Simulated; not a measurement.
# MgH₂ seen along its three axes

MgH₂, tetragonal, space group I4₁/acd (No. 142); a = 4.828 Å and c = 9.484 Å. Cell and atoms were relaxed with PBEsol.

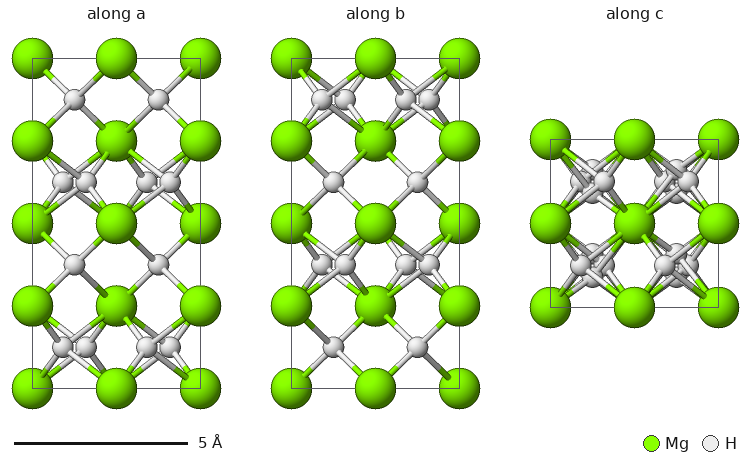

Down c the outline of the cell is a square, 4.83 Å on a side. The other two views show the cell's height c = 9.48 Å.

Atoms that lie behind one another merge in such a view: the 38 balls drawn show at 27 places down a, 27 places down b and 25 places down c.

The structure is taken as given: this run doesn't tell whether it is the form that the compound takes at room conditions.

Run time: 75 s on 4 threads of Arm Neoverse V2, shared host (cell relaxation, PBEsol, MgH2, 12 atoms, k-mesh 8×8×8, cutoff 1142.9 eV).
